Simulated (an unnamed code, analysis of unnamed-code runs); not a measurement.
# Li2O (Fm-3m): the host for defect calculations, part 3 of 3

Before any defect goes in: Li2O (Fm-3m) at rest, and how it screens a charge.

unnamed code; plane-wave PAW DFT, PBE; relaxation of the host's cell and atoms (the session's first sound run).

So far, mean electronic dielectric tensor: step 3 (dielectric tensors of the host) 2.92.

**5. Defect free supercell relaxed from displaced atoms**

This step: plane-wave PAW DFT, PBE; relaxation of the defect-free supercell from random displacements, a test of the host's stability (unnamed code).

pristine.rattled/input.yaml reads:

```yaml
crystal:
  lattice:
    - [9.2514686808, 4.6257343404, 0.0]
    - [-4.6257343404, 4.6257343404, 0.0]
    - [0.0, 0.0, 9.2514686808]
  atoms:
    - { symbol: Li, position: [0.0, 0.25, 0.125] }
    - { symbol: Li, position: [0.0, 0.75, 0.125] }
    - { symbol: Li, position: [0.1666666667, 0.0833333333, 0.375] }
    - { symbol: Li, position: [0.1666666667, 0.5833333333, 0.375] }
    - { symbol: Li, position: [0.3333333333, 0.4166666667, 0.125] }
    - { symbol: Li, position: [0.3333333333, 0.9166666667, 0.125] }
    - { symbol: Li, position: [0.5, 0.25, 0.375] }
    - { symbol: Li, position: [0.5, 0.75, 0.375] }
    - { symbol: Li, position: [0.6666666667, 0.0833333333, 0.125] }
    - { symbol: Li, position: [0.6666666667, 0.5833333333, 0.125] }
    - { symbol: Li, position: [0.8333333333, 0.4166666667, 0.375] }
    - { symbol: Li, position: [0.8333333333, 0.9166666667, 0.375] }
    - { symbol: Li, position: [0.0, 0.25, 0.375] }
    - { symbol: Li, position: [0.0, 0.75, 0.375] }
    - { symbol: Li, position: [0.1666666667, 0.0833333333, 0.125] }
    - { symbol: Li, position: [0.1666666667, 0.5833333333, 0.125] }
    - { symbol: Li, position: [0.3333333333, 0.4166666667, 0.375] }
    - { symbol: Li, position: [0.3333333333, 0.9166666667, 0.375] }
    - { symbol: Li, position: [0.5, 0.25, 0.125] }
    - { symbol: Li, position: [0.5, 0.75, 0.125] }
    - { symbol: Li, position: [0.6666666667, 0.0833333333, 0.375] }
    - { symbol: Li, position: [0.6666666667, 0.5833333333, 0.375] }
    - { symbol: Li, position: [0.8333333333, 0.4166666667, 0.125] }
    - { symbol: Li, position: [0.8333333333, 0.9166666667, 0.125] }
    - { symbol: O, position: [0.0, 0.0, 0.0] }
    - { symbol: O, position: [0.0, 0.5, 0.0] }
    - { symbol: O, position: [0.1666666667, 0.3333333333, 0.25] }
    - { symbol: O, position: [0.1666666667, 0.8333333333, 0.25] }
    - { symbol: O, position: [0.3333333333, 0.1666666667, 0.0] }
    - { symbol: O, position: [0.3333333333, 0.6666666667, 0.0] }
    - { symbol: O, position: [0.5, 0.0, 0.25] }
    - { symbol: O, position: [0.5, 0.5, 0.25] }
    - { symbol: O, position: [0.6666666667, 0.3333333333, 0.0] }
    - { symbol: O, position: [0.6666666667, 0.8333333333, 0.0] }
    - { symbol: O, position: [0.8333333333, 0.1666666667, 0.25] }
    - { symbol: O, position: [0.8333333333, 0.6666666667, 0.25] }
    - { symbol: Li, position: [0.0, 0.25, 0.625] }
    - { symbol: Li, position: [0.0, 0.75, 0.625] }
    - { symbol: Li, position: [0.1666666667, 0.0833333333, 0.875] }
    - { symbol: Li, position: [0.1666666667, 0.5833333333, 0.875] }
    - { symbol: Li, position: [0.3333333333, 0.4166666667, 0.625] }
    - { symbol: Li, position: [0.3333333333, 0.9166666667, 0.625] }
    - { symbol: Li, position: [0.5, 0.25, 0.875] }
    - { symbol: Li, position: [0.5, 0.75, 0.875] }
    - { symbol: Li, position: [0.6666666667, 0.0833333333, 0.625] }
    - { symbol: Li, position: [0.6666666667, 0.5833333333, 0.625] }
    - { symbol: Li, position: [0.8333333333, 0.4166666667, 0.875] }
    - { symbol: Li, position: [0.8333333333, 0.9166666667, 0.875] }
    - { symbol: Li, position: [0.0, 0.25, 0.875] }
    - { symbol: Li, position: [0.0, 0.75, 0.875] }
    - { symbol: Li, position: [0.1666666667, 0.0833333333, 0.625] }
    - { symbol: Li, position: [0.1666666667, 0.5833333333, 0.625] }
    - { symbol: Li, position: [0.3333333333, 0.4166666667, 0.875] }
    - { symbol: Li, position: [0.3333333333, 0.9166666667, 0.875] }
    - { symbol: Li, position: [0.5, 0.25, 0.625] }
    - { symbol: Li, position: [0.5, 0.75, 0.625] }
    - { symbol: Li, position: [0.6666666667, 0.0833333333, 0.875] }
    - { symbol: Li, position: [0.6666666667, 0.5833333333, 0.875] }
    - { symbol: Li, position: [0.8333333333, 0.4166666667, 0.625] }
    - { symbol: Li, position: [0.8333333333, 0.9166666667, 0.625] }
    - { symbol: O, position: [0.0, 0.0, 0.5] }
    - { symbol: O, position: [0.0, 0.5, 0.5] }
    - { symbol: O, position: [0.1666666667, 0.3333333333, 0.75] }
    - { symbol: O, position: [0.1666666667, 0.8333333333, 0.75] }
    - { symbol: O, position: [0.3333333333, 0.1666666667, 0.5] }
    - { symbol: O, position: [0.3333333333, 0.6666666667, 0.5] }
    - { symbol: O, position: [0.5, 0.0, 0.75] }
    - { symbol: O, position: [0.5, 0.5, 0.75] }
    - { symbol: O, position: [0.6666666667, 0.3333333333, 0.5] }
    - { symbol: O, position: [0.6666666667, 0.8333333333, 0.5] }
    - { symbol: O, position: [0.8333333333, 0.1666666667, 0.75] }
    - { symbol: O, position: [0.8333333333, 0.6666666667, 0.75] }
basis:
  ecutwfc: 420
  xc_grid: 2
hamiltonian:
  xc: pbe
kpoints:
  mp_grid: { grid: [1, 1, 1] }
scf:
  occupations: { method: fermi_dirac, width: 0.01 }
  max_iter: 80
output:
  forces: true
relax:
  f_tol: 0.01
  max_steps: 120
  random_displacement: { amplitude: 0.08, seed: 57 }
checkpoint:
  write: "../pristine.rattled.run"
  compress: false
  write_wavefunctions: false
  write_every: 100000
```

Command:

```sh
dft run input.yaml --threads 4 --pin off --max-ram 7536MiB --backend cpu --events-out ev --progress --plain --runs-dir out
```

Numbers of over 12 decimals in the logs are rounded to 6 here.

Output:

```text
[...]
Crystal: 72 atoms, lattice volume = 593.873 Å³
Basis set: ecut = 420 eV, 11589 PW (Γ), exchange–correlation on 144×90×128 points (8 copies of the dense FFT grid, shifted against one another)
Bands: 216, of which v1, the nominal top of the filled ones, is band 144 counted from 1 (143 counted from 0)
Symmetry: 1 space group operations
k-points: 1
[...]
SCF iter   1: F=—  HF=-23513.468551 eV  |F-HF|=—  |Δ(HF+E_count)|=         —  Δρ=3.16e-3  dr2=5.01e-2  ethr=1.77e-3  ⟨swp⟩=5.0  Hψ=846  notcnv=0  defer=53
[...]
SCF iter   6: F=-23513.456461 eV  HF=-23513.456461 eV  |F-HF|=1.38e-8  |Δ(HF+E_count)|=   8.68e-8  Δρ=4.18e-6  dr2=1.49e-7  ethr=6.91e-10  ⟨swp⟩=2.0  Hψ=512  notcnv=0
SCF 1 converged in 6 iterations: F = -23513.456461 eV  dr2 = 1.49e-7
[...]
relax step   1: F+E_penalty+E_count = -23513.45646067 eV  Δ(F+E_penalty+E_count) = +0.000e0 eV  max|allowed force component| = 9.828e-1 eV/Å  Δτ_max = 0.0000 Å  (6 SCF iters, dr2 threshold 2.50e-6 eV, accepted)
[...]
relax step   2: F+E_penalty+E_count = -23514.42874329 eV  Δ(F+E_penalty+E_count) = -9.723e-1 eV  max|allowed force component| = 5.373e-1 eV/Å  Δτ_max = 0.0541 Å  (6 SCF iters, dr2 threshold 6.04e-5 eV, accepted)
relax step   3: F+E_penalty+E_count = -23515.09144529 eV  Δ(F+E_penalty+E_count) = -6.627e-1 eV  max|allowed force component| = 3.583e-2 eV/Å  Δτ_max = 0.0844 Å  (6 SCF iters, dr2 threshold 1.80e-5 eV, accepted)
relax step   4: F+E_penalty+E_count = -23515.08526726 eV  Δ(F+E_penalty+E_count) = +6.178e-3 eV  max|allowed force component| = 5.180e-2 eV/Å  Δτ_max = 0.0089 Å  (6 SCF iters, rejected (line search))
relax step   5: F+E_penalty+E_count = -23515.09407801 eV  Δ(F+E_penalty+E_count) = -2.633e-3 eV  max|allowed force component| = 2.012e-2 eV/Å  Δτ_max = 0.0044 Å  (6 SCF iters, accepted)
relax step   6: F+E_penalty+E_count = -23515.09455914 eV  Δ(F+E_penalty+E_count) = -4.811e-4 eV  max|allowed force component| = 1.833e-2 eV/Å  Δτ_max = 0.0150 Å  (6 SCF iters, accepted)
relax step   7: F+E_penalty+E_count = -23515.09541562 eV  Δ(F+E_penalty+E_count) = -8.565e-4 eV  max|allowed force component| = 6.419e-3 eV/Å  Δτ_max = 0.0041 Å  (6 SCF iters, dr2 threshold 1.06e-7 eV, accepted)
[...]
SCF iter   7: F=-23515.095416 eV  HF=-23515.095416 eV  |F-HF|=0.00e0  |Δ(HF+E_count)|=  7.28e-12  Δρ=2.66e-8  dr2=2.57e-12  ethr=1.00e-12  ⟨swp⟩=1.0  Hψ=368  notcnv=0
SCF 8 converged in 7 iterations: F = -23515.095416 eV  dr2 = 2.57e-12
relax step   8: F+E_penalty+E_count = -23515.09541562 eV  Δ(F+E_penalty+E_count) = -2.910e-11 eV  max|allowed force component| = 6.419e-3 eV/Å  Δτ_max = 0.0000 Å  (7 SCF iters, accepted)
SCF converged after 7 iterations
Free energy (F): -23515.095416 eV
[...]
Internal energy: -23515.095416 eV  (E = F + TS)
E sigma→0 (E₀):  -23515.095416 eV
Fermi energy:    5.434158 eV
[...]
--- Forces (eV/Å), atoms counted from 1 ---
  atom   1  Li     0.00046831    -0.00052758     0.00170316
  atom   2  Li     0.00106837    -0.00103467     0.00161813
  atom   3  Li     0.00236332    -0.00107114     0.00416534
  atom   4  Li     0.00143447     0.00017589     0.00314532
  atom   5  Li     0.00095517    -0.00066770     0.00194055
  atom   6  Li     0.00175146    -0.00030556     0.00245963
  atom   7  Li     0.00030892    -0.00051490     0.00391509
  atom   8  Li     0.00067325    -0.00151274     0.00422522
  atom   9  Li     0.00158671     0.00024160    -0.00034828
  atom  10  Li     0.00157525    -0.00043922    -0.00115782
  atom  11  Li     0.00146148     0.00003862     0.00374824
  atom  12  Li     0.00156516    -0.00010281     0.00391084
  atom  13  Li     0.00000974     0.00090209    -0.00310783
  atom  14  Li    -0.00080438     0.00041437    -0.00372185
  atom  15  Li    -0.00082389     0.00033277    -0.00249511
  atom  16  Li    -0.00072547     0.00060085    -0.00229216
  atom  17  Li    -0.00065903     0.00098501    -0.00364866
  atom  18  Li    -0.00132656     0.00069763    -0.00370771
  atom  19  Li    -0.00102461     0.00153802    -0.00181129
  atom  20  Li    -0.00096537     0.00102790    -0.00177760
  atom  21  Li    -0.00149078     0.00031259    -0.00548448
  atom  22  Li    -0.00114213     0.00065446    -0.00526833
  atom  23  Li    -0.00134781    -0.00004100    -0.00130288
  atom  24  Li    -0.00175175     0.00042629    -0.00089402
  atom  25  O     -0.00124234    -0.00161371    -0.00228957
  atom  26  O     -0.00016397    -0.00006286    -0.00043856
  atom  27  O      0.00006347     0.00047128     0.00104072
  atom  28  O     -0.00107883     0.00092873    -0.00051709
  atom  29  O     -0.00054018    -0.00081081    -0.00090456
  atom  30  O     -0.00009241     0.00044385    -0.00159165
  atom  31  O     -0.00038714    -0.00075560     0.00126864
  atom  32  O      0.00060609     0.00010125     0.00129198
  atom  33  O      0.00133415     0.00050397    -0.00029514
  atom  34  O      0.00010343     0.00052532    -0.00093583
  atom  35  O     -0.00140625    -0.00034233     0.00028051
  atom  36  O     -0.00011589    -0.00139795     0.00183337
  atom  37  Li    -0.00010574    -0.00013401     0.00149037
  atom  38  Li     0.00098942    -0.00039735     0.00173330
  atom  39  Li     0.00156617     0.00003478     0.00451632
  atom  40  Li     0.00114007    -0.00095074     0.00432557
[...]
atom  61  O     -0.00042749    -0.00021630    -0.00186820
  atom  62  O     -0.00075626    -0.00069113    -0.00026855
  atom  63  O      0.00024535     0.00199369     0.00166668
  atom  64  O     -0.00010057    -0.00013107    -0.00047108
  atom  65  O      0.00078196    -0.00058457     0.00118213
  atom  66  O      0.00068774     0.00083358    -0.00187744
  atom  67  O      0.00040726     0.00151585     0.00236788
  atom  68  O      0.00096269     0.00015799     0.00205461
  atom  69  O      0.00006802    -0.00011204    -0.00020306
  atom  70  O     -0.00044484     0.00002920    -0.00008115
  atom  71  O      0.00056823    -0.00041019     0.00110826
  atom  72  O     -0.00077518    -0.00047337     0.00337462
  max |Σ_I F_I| component: 2.69e-6 eV/Å
--- Relaxed structure (8 steps of the walk, 7 accepted, 0 SCFs on fresh bases) ---
  F+E_penalty+E_count = -23515.09541562 eV   max|allowed force component| = 6.419e-3 eV/Å
  atoms:
    - { symbol: Li, position: [-0.000320, 0.249722, 0.125084] }
    - { symbol: Li, position: [-0.000305, 0.749766, 0.125112] }
    - { symbol: Li, position: [0.166312, 0.083120, 0.374800] }
    - { symbol: Li, position: [0.166301, 0.583031, 0.374837] }
    - { symbol: Li, position: [0.333000, 0.416405, 0.125073] }
    - { symbol: Li, position: [0.332972, 0.916385, 0.125062] }
    - { symbol: Li, position: [0.499669, 0.249714, 0.374734] }
    - { symbol: Li, position: [0.499686, 0.749774, 0.374724] }
    - { symbol: Li, position: [0.666319, 0.083049, 0.125296] }
    - { symbol: Li, position: [0.666312, 0.583070, 0.125301] }
    - { symbol: Li, position: [0.832982, 0.416419, 0.374719] }
    - { symbol: Li, position: [0.832980, 0.916375, 0.374693] }
    - { symbol: Li, position: [-0.000372, 0.249689, 0.376802] }
    - { symbol: Li, position: [-0.000319, 0.749710, 0.376833] }
    - { symbol: Li, position: [0.166355, 0.083049, 0.126551] }
    - { symbol: Li, position: [0.166333, 0.583008, 0.126561] }
    - { symbol: Li, position: [0.333005, 0.416373, 0.376795] }
    - { symbol: Li, position: [0.332987, 0.916338, 0.376792] }
    - { symbol: Li, position: [0.499652, 0.249655, 0.126474] }
    - { symbol: Li, position: [0.499652, 0.749677, 0.126465] }
    - { symbol: Li, position: [0.666367, 0.083040, 0.377014] }
    - { symbol: Li, position: [0.666330, 0.583012, 0.377009] }
    - { symbol: Li, position: [0.833032, 0.416384, 0.126440] }
    - { symbol: Li, position: [0.833034, 0.916353, 0.126415] }
    - { symbol: O, position: [-0.000295, -0.000261, 0.000818] }
    - { symbol: O, position: [-0.000327, 0.499719, 0.000793] }
    - { symbol: O, position: [0.166323, 0.333037, 0.250795] }
    - { symbol: O, position: [0.166336, 0.833022, 0.250822] }
    - { symbol: O, position: [0.333022, 0.166389, 0.000804] }
    - { symbol: O, position: [0.333001, 0.666366, 0.000811] }
    - { symbol: O, position: [0.499681, -0.000282, 0.250815] }
    - { symbol: O, position: [0.499661, 0.499722, 0.250817] }
    - { symbol: O, position: [0.666320, 0.333046, 0.000822] }
    - { symbol: O, position: [0.666335, 0.833038, 0.000823] }
    - { symbol: O, position: [0.833019, 0.166379, 0.250824] }
    - { symbol: O, position: [0.833019, 0.666405, 0.250803] }
    - { symbol: Li, position: [-0.000308, 0.249724, 0.625089] }
    - { symbol: Li, position: [-0.000336, 0.749731, 0.625109] }
    - { symbol: Li, position: [0.166324, 0.083045, 0.874795] }
    - { symbol: Li, position: [0.166344, 0.583107, 0.874805] }
    - { symbol: Li, position: [0.332954, 0.416375, 0.625058] }
    - { symbol: Li, position: [0.333003, 0.916417, 0.625042] }
    - { symbol: Li, position: [0.499674, 0.249755, 0.874721] }
    - { symbol: Li, position: [0.499696, 0.749716, 0.874707] }
    - { symbol: Li, position: [0.666319, 0.083028, 0.625296] }
    - { symbol: Li, position: [0.666349, 0.583097, 0.625294] }
    - { symbol: Li, position: [0.832998, 0.416362, 0.874689] }
    - { symbol: Li, position: [0.832981, 0.916418, 0.874657] }
    - { symbol: Li, position: [-0.000297, 0.249738, 0.876815] }
    - { symbol: Li, position: [-0.000336, 0.749696, 0.876860] }
    - { symbol: Li, position: [0.166337, 0.083019, 0.626539] }
    - { symbol: Li, position: [0.166328, 0.583050, 0.626557] }
    - { symbol: Li, position: [0.333012, 0.416363, 0.876815] }
    - { symbol: Li, position: [0.333041, 0.916366, 0.876813] }
    - { symbol: Li, position: [0.499676, 0.249725, 0.626439] }
    - { symbol: Li, position: [0.499653, 0.749633, 0.626424] }
    - { symbol: Li, position: [0.666325, 0.083046, 0.877037] }
    - { symbol: Li, position: [0.666364, 0.583006, 0.877014] }
    - { symbol: Li, position: [0.833020, 0.416351, 0.626418] }
    - { symbol: Li, position: [0.833047, 0.916409, 0.626378] }
    - { symbol: O, position: [-0.000326, -0.000281, 0.500810] }
    - { symbol: O, position: [-0.000323, 0.499718, 0.500794] }
    - { symbol: O, position: [0.166314, 0.333014, 0.750789] }
    - { symbol: O, position: [0.166342, 0.833054, 0.750825] }
    - { symbol: O, position: [0.332994, 0.166402, 0.500759] }
    - { symbol: O, position: [0.332979, 0.666370, 0.500810] }
    - { symbol: O, position: [0.499655, -0.000310, 0.750786] }
    - { symbol: O, position: [0.499661, 0.499712, 0.750791] }
    - { symbol: O, position: [0.666340, 0.333050, 0.500815] }
    - { symbol: O, position: [0.666344, 0.833042, 0.500809] }
    - { symbol: O, position: [0.833001, 0.166391, 0.750809] }
    - { symbol: O, position: [0.833019, 0.666390, 0.750778] }
```

It took 20 s on 4 threads of Intel Xeon Platinum 8488C (Sapphire Rapids), shared host; peak memory 0.77 GiB; 70 s of CPU time.

Step by step:

```
step  energy less that of the first step (eV)  largest force component (eV/Å)
   1                                   0.0000                          0.9829
   2                                  -0.9723                          0.5373
   3                                  -1.6350                          0.0358
   4                                  -1.6288                          0.0518
   5                                  -1.6376                          0.0201
   6                                  -1.6381                          0.0183
   7                                  -1.6390                          0.0064
   8                                  -1.6390                          0.0064
```

Relaxation step 4 was tried and not accepted.

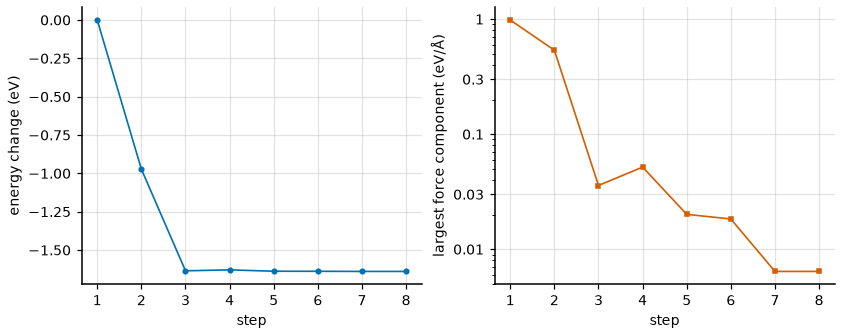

Energy and largest force along the relaxation.

The atoms that moved most (Å, from the sites as typed, ahead of the random displacement, the mean shift of all atoms taken out):

```
atom     dx     dy      dz  length
Li57  0.000  0.000   0.011   0.011
Li58  0.000  0.000   0.011   0.011
Li21  0.000  0.000   0.011   0.011
Li22  0.000  0.000   0.011   0.011
Li48  0.000  0.000  -0.011   0.011
Li47  0.000  0.000  -0.010   0.010
Li12  0.000  0.000  -0.010   0.010
Li44  0.000  0.000  -0.010   0.010
```

The relaxation ends 23 meV an atom lower than the displaced start, with a largest force component of 0.0064 eV/Å.

**6. Summary of results**

```json
{"primitive cell vectors, lengths": "3.271, 3.271, 3.271 Å", "electronic dielectric constant": "2.92", "static dielectric constant": "7.83", "gap on the k-mesh of the response run (PBE)": "5.08 eV", "supercell relaxed in its symmetry less the displaced and relaxed one": "0.000 eV"}
```

Step 4: From the first step to the last the energy fell by 0.009 eV, and the largest move was 0.008 Å (Li51 and 47 other atoms alike). Step 5: The energy fell by 1.639 eV from the randomly displaced start; against the sites as typed, Li57 ends farthest off, by 0.01 Å, once the mean shift is taken out. The displaced cell ends within 0.01 eV of the symmetric one relaxed in its symmetry, so no lower structure shows in this supercell. The k-mesh can miss the band edges, so this gap is an upper bound at this level. All at zero temperature.

[Logs are printed without paths, hosts, clocks, repeated set-up lines and the standing remarks that a program may print on its own settings, such as how far it seeks lower states.]

[Hosts, paths, dates, database ids (printed as entryN), source tags and the programs' standing remarks are cut or masked in the printed files.]

[Runs of the host that timed out are not shown.]

[For some hosts the program warned that the k-mesh of the response run may be too coarse for force constants and the static dielectric constant; such warnings are not always shown.]
